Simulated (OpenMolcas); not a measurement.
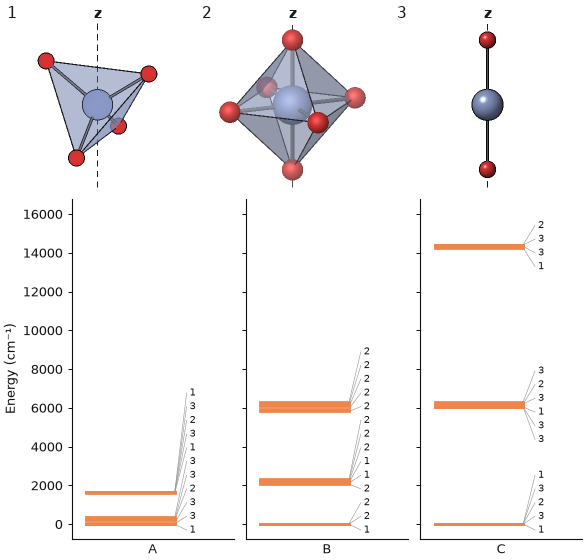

Cr²⁺ (3d⁴) among point charges in three arrangements (top) and its lowest levels in each (bottom, numbers are degeneracies). Computed with OpenMolcas: state-averaged SS-CASPT2, IPEA shift 0.25, imaginary shift 0.1 hartree, closed shells 3s 3p correlated, active space 4 electrons in the shell 3d, basis ANO-RCC-VDZP, DKH2 scalar Hamiltonian, spin-orbit coupling by RASSI with atomic mean-field integrals.

(1) 4 point charges of −1 e at 2.17 Å, arranged as: tetrahedron (Td)
(2) 6 point charges of −0.75 e at 1.7 Å, arranged as: octahedron (Oh)
(3) 2 point charges of −0.8 e at 2.11 Å, arranged as: linear (D∞h)

Match the level schemes to the arrangements.

Answer. A is (1). The ground level is A₁, non-degenerate, 100 % from states of spin multiplicity 5. The next level lies at 32 cm⁻¹ (T₁). B is (3). The ground level is non-degenerate, 100 % from states of spin multiplicity 5. The next level lies at 7.3 cm⁻¹. C is (2). The ground level is A₁, non-degenerate, 100 % from states of spin multiplicity 5. The next level lies at 7.0 cm⁻¹ (T₁).

Known limits: point charges lack covalency, field too small at true ligand charges; small active space favours high spin, ground spin may be wrong.

Cost: 3 timed runs behind this needed 7.3 to 7.9 s of wall time each, on one thread of Arm Neoverse V1 or Arm Neoverse V2. Launch command: `OMP_NUM_THREADS=1 MOLCAS_MEM=1689 MOLCAS_PROJECT=a pymolcas a.inp > a.log`. The hosts were shared, so the times are rough.
